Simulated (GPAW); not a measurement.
# Local fields in the response of SiC

SiC (space group P6₃mc, No. 186), with a = 3.095 Å and c = 15.170 Å. The response was computed with PBE in GPAW, with local fields in the random-phase approximation (RPA), on a mesh of 12 × 12 × 6 k-points, with Lorentzian lines of 0.20 eV full width, widened afterwards by a Gaussian of 0.47 eV to dampen the ripples of the k-mesh. The field points along the optic axis.

An outer field makes the electrons answer unevenly within the cell, and that unevenness acts back on them. Leaving it out gives the dashed curve.

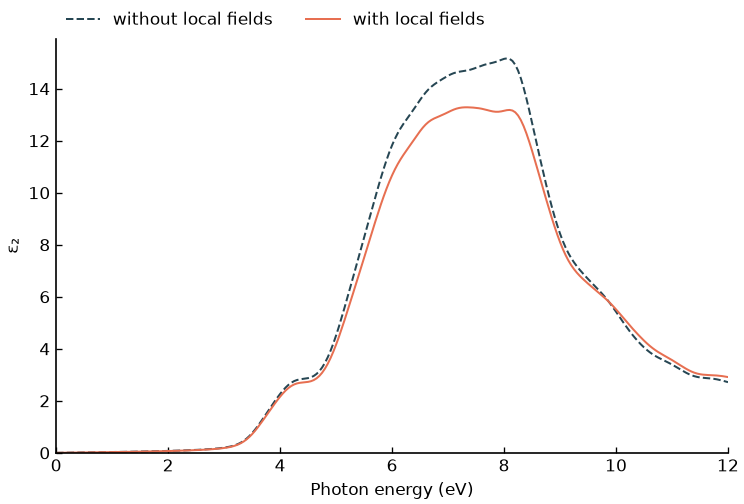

Local fields take the electrons' dielectric constant ε∞ from 7.37 to 6.99, a change of −5.1 %. Over the range shown they shrink the area under ε₂ by 7 %.

Small bumps, above all near the onset, can be left over from the k-mesh. Excitons are missing, so measured absorption is stronger near its onset. The smallest gap of all, 2.01 eV on the mesh, is indirect; the weak absorption that sets in there needs phonons and is missing here. PBE as a rule gives too small gaps, so direct absorption probably starts at a higher energy in the real crystal. SiC occurs in many stackings of the same layers; this is one of them.

Measured cost of this study's runs, whether or not they are used above (GPAW, PBE, SiC, 12 atoms, cutoff 450 eV), all on 1 thread of Arm Neoverse V1, shared host:

| run | k-mesh | local-field cutoff | wall time |
| --- | --- | --- | --- |
| SCF | 8×8×2 | – | 46 s |
| states at fixed density | 12×12×6 | – | 17 min |
| dielectric function | 12×12×6 | 60 eV | 92 s |

Each time is that of one step. Some steps read the files of earlier runs, which need not all be listed here.
